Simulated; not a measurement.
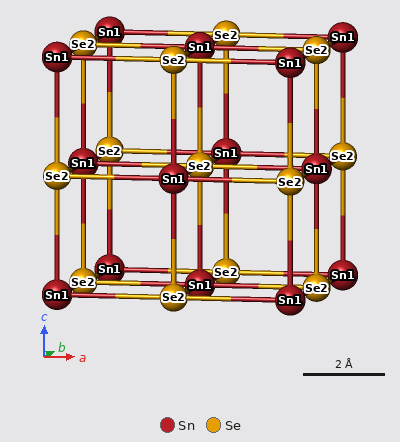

Figure 1. The input geometry (ball-and-stick view of the cell 4 times as large as that of the calculation, set on its symmetry axes, seen slightly off an axis; atoms are numbered from 1 in the order of the input). An atom can appear more than once, as a periodic image.

# Single-point calculation, with input and output: SnSe

SnSe (Fm-3m, 2 atoms in the cell), computed with DFT, PBEsol, plane waves, PAW, no spin polarisation.

The structure derives from an entry of the Crystallography Open Database. The geometry comes from this level: r2scan-rvv10. It belongs to a series of runs on one base structure; here: basis.xc_grid = 3. Figures and captions count atoms from 1; the log counts them from 0 in places.

**Log**
```
scf.n_extra_bands = 4 over 15 filled bands (N_el = 30.0): the run solves 19 bands
Engine: dft, aarch64-unknown-linux-gnu
Pseudopotentials: kind: paw
Pseudopotential: Sn, paw, valence charge 14, recommended cutoff 420 eV (normal), Sn.paw
Pseudopotential: Se, paw, valence charge 16, recommended cutoff 420 eV (normal), Se.paw
Functional definition: PBEsol
  exchange = pbesol_x
  correlation = pbesol_c
Crystal: 2 atoms, lattice volume = 53.188 Å³
Basis set: ecut = 420 eV, 1037 PW (Γ), exchange–correlation on 90×90×90 points (27 copies of the dense FFT grid, shifted against one another)
Bands: 19, of which v1, the nominal top of the filled ones, is band 15 counted from 1 (14 counted from 0)
Symmetry: 48 space group operations
Space group: Fm-3m (ITA 225), of the structure as read, at distance tolerance 3.8e-5 Å
k-points: 16 of 216
Non-local potential: Sn, projectors of the file, l = 0: 2, l = 1: 2, l = 2: 2, l = 3: 2
Non-local potential: Se, projectors of the file, l = 0: 2, l = 1: 2, l = 2: 3, l = 3: 1
PAW form: soft (Blöchl's): semilocal exchange-correlation on the pseudo side does not see the compensation charge
PAW frozen core: Sn, regenerated for the run's functional, and the local potential with it (the file was generated under x = pbe(κ = 0.804, μ = 0.2195149727645171), c = pbe(β = 0.06672455060314922))
PAW frozen core: Se, regenerated for the run's functional, and the local potential with it (the file was generated under x = pbe(κ = 0.804, μ = 0.2195149727645171), c = pbe(β = 0.06672455060314922))
PAW one-centre angular grid: Sn, 590 points (default); XC on 64 Gauss nodes
PAW one-centre angular grid: Se, 590 points (default); XC on 64 Gauss nodes
Initial density: superposition of atomic densities (neutral atoms: chi_scale 0, normalization atom), corrected by the library's trained network
Initial wavefunctions: pseudopotential atomic-orbital guess
Functional: x = pbesol(κ = 0.804, μ = 0.12345679012345678), c = pbesol(β = 0.046)
SCF iter   1: F=—  HF=-11374.887292 eV  |F-HF|=—  |Δ(HF+E_count)|=         —  Δρ=3.18e-3  dr2=9.30e-3  ethr=1.77e-3  ⟨swp⟩=4.9  Hψ=1251  notcnv=0  defer=22
preconditioner: auto → none  [insulator: Δε(μ)=0.786 eV  Ē_g=17.374 eV  n_scr=14 (ndim 8)  ℏωp=22.8 eV  f_vac=0.015  ε∞_Penn≈2.7]
SCF iter   2: F=—  HF=-11374.883225 eV  |F-HF|=—  |Δ(HF+E_count)|=   4.07e-3  Δρ=1.18e-3  dr2=8.21e-4  ethr=3.10e-5  ⟨swp⟩=2.1  Hψ=548  notcnv=0  defer=26
SCF iter   3: F=—  HF=-11374.882957 eV  |F-HF|=—  |Δ(HF+E_count)|=   2.68e-4  Δρ=4.17e-4  dr2=8.97e-5  ethr=2.74e-6  ⟨swp⟩=2.2  Hψ=550  notcnv=0  defer=26
SCF iter   4: F=—  HF=-11374.882960 eV  |F-HF|=—  |Δ(HF+E_count)|=   2.37e-6  Δρ=1.79e-4  dr2=1.18e-5  ethr=2.99e-7  ⟨swp⟩=1.9  Hψ=406  notcnv=0  defer=18
SCF iter   5: F=—  HF=-11374.882964 eV  |F-HF|=—  |Δ(HF+E_count)|=   4.05e-6  Δρ=2.69e-5  dr2=2.84e-7  ethr=3.92e-8  ⟨swp⟩=2.6  Hψ=533  notcnv=0  defer=20
SCF iter   6: F=-11374.882963 eV  HF=-11374.882963 eV  |F-HF|=3.58e-8  |Δ(HF+E_count)|=   1.83e-7  Δρ=4.91e-6  dr2=7.47e-9  ethr=3.33e-10  ⟨swp⟩=7.0  Hψ=1597  notcnv=0
SCF 1 converged in 6 iterations: F = -11374.882963 eV  dr2 = 7.47e-9
  greatest PAW one-centre occupation: 1.000 electrons in one spin orbital (limit 2), on the Se atom at site 1 (counted from 0), in its partial waves of l = 2
SCF converged after 6 iterations
Free energy (F): -11374.882963 eV
Harris-Foulkes:  -11374.882963 eV  (|F-HF|=3.58e-8)
Internal energy: -11374.882963 eV  (E = F + TS)
E sigma→0 (E₀):  -11374.882963 eV
Fermi energy:    9.190953 eV
--- Per-component energies (eV) ---
  E_band       = -471.490182
  E_kinetic    = 303.691817
  E_local      = -3285.968448  (includes V_loc(G=0)·N_el)
  E_nonlocal   = -623.516605
  E_hartree    = 1730.716820
  E_xc         = -483.373754
  E_vxc        = -195.648598  (∫ρ·V_xc dr)
  E_paw        = -5929.577018  (= ΣΔE_a)
  E_vpaw       = -131.487382  (= ΣTr[D̂ρ^β])
  E_aug_tail   = -0.000632  (compensation charges beyond the density's cutoff)
  E_ewald      = -3088.148434
  E_core_change = 1.293290  (= ΣΔE_core)
  E_smearing   = -0.000000  (= −TS)
  E_closure    = -0.000000  (closes the sum)
  Σ components = -11374.882963   (vs F -11374.882963, Δ=0.00e0)
--- Forces (eV/Å), atoms counted from 1 ---
  atom   1  Sn    -0.00000000     0.00000000     0.00000000
  atom   2  Se     0.00000000    -0.00000000    -0.00000000
  max |Σ_I F_I| component: 1.25e-29 eV/Å
--- Stress (GPa, compression-positive) ---
       -1.018616      -0.000000       0.000000
        0.000000      -1.018616       0.000000
       -0.000000      -0.000000      -1.018616
  P = ⅓ Tr σ = -1.0186 GPa (-10.186 kbar)
--- Band table (eV; the first three rows and the last of 16) ---
  k-point 0: bands = ["-38.5234", "-38.5234", "-38.5216", "-38.5216", "-38.5216", "-12.2184", "-12.2184", "-12.2172", "-12.2172", "-12.2172", "-4.7709", "4.2606", "7.0308", "7.0308", "7.0308", "13.6763", "13.6763", "13.6763", "15.0754"]
  k-point 1: bands = ["-38.5234", "-38.5234", "-38.5216", "-38.5216", "-38.5216", "-12.2206", "-12.2206", "-12.2165", "-12.2137", "-12.2137", "-4.5705", "3.2602", "7.0666", "7.0666", "7.7950", "12.3009", "12.5043", "12.5043", "15.0720"]
  k-point 2: bands = ["-38.5234", "-38.5234", "-38.5216", "-38.5215", "-38.5215", "-12.2253", "-12.2253", "-12.2152", "-12.2065", "-12.2065", "-4.0878", "1.7763", "7.1859", "7.1859", "8.7097", "10.7248", "11.0772", "11.0772", "15.9625"]
  k-point 15: bands = ["-38.5235", "-38.5234", "-38.5216", "-38.5215", "-38.5214", "-12.2446", "-12.2180", "-12.2151", "-12.2043", "-12.1973", "-3.4559", "2.4634", "3.9858", "4.9046", "7.4926", "11.9532", "13.2020", "14.7378", "15.4866"]
```

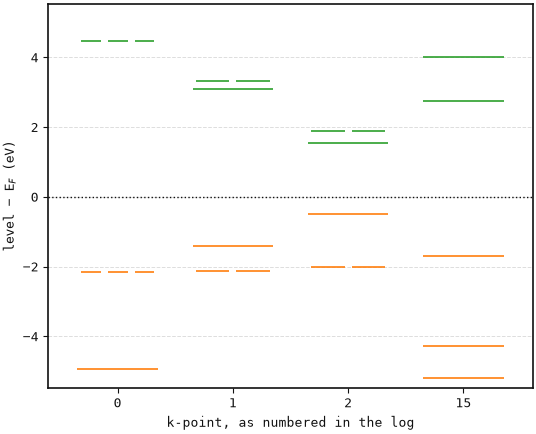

Figure 2. Kohn–Sham levels near the Fermi level (dotted) at the few k-points that the log prints; levels within 0.02 eV of each other stand side by side. Among these points the highest filled and lowest empty levels are 2.02 eV apart; the gap on the full mesh, 0.76 eV, has an edge at a point that isn't printed.

The run was set up as follows.

**Input**
```yaml
crystal:
  lattice:
    - [0.0, 2.9848894956, 2.9848894956]
    - [2.9848894956, 0.0, 2.9848894956]
    - [2.9848894956, 2.9848894956, 0.0]
  atoms:
    - { symbol: Sn, position: [0.0, 0.0, 0.0] }
    - { symbol: Se, position: [0.5, 0.5, 0.5] }
kpoints:
  mp_grid: { grid: [6, 6, 6] }
hamiltonian:
  xc: pbesol
scf:
  occupations: { method: fixed }
  n_extra_bands: 4
output:
  forces: true
  stress: true
  eigenvalues: true
basis:
  xc_grid: 3
```

Launch command:
```bash
dft run input.yaml --threads 4 --pin off --max-ram 3686MiB --backend cpu --events-out ev --progress --plain --runs-dir out
```

**Key numbers**

| quantity | value |
| --- | --- |
| outcome | converged |
| space group (tolerance 0.01 Å) | Fm-3m (225) |
| electrons treated | 30 |
| free energy | −11374.8830 eV |
| Fermi energy | 9.191 eV |
| gap on the k-point mesh | 0.76 eV |
| pressure | −1.02 GPa |
| largest force (length of the vector) | under 0.001 eV/Å |
| hardware | 4 threads of Arm Neoverse N1, 112 GiB of memory available, shared host |
| wall time | 0.82 s (CPU time 2.3 s) |
| peak memory | 0.34 GiB |

**Notes**

Settings chosen away from the usual ones: basis.xc_grid = 3.
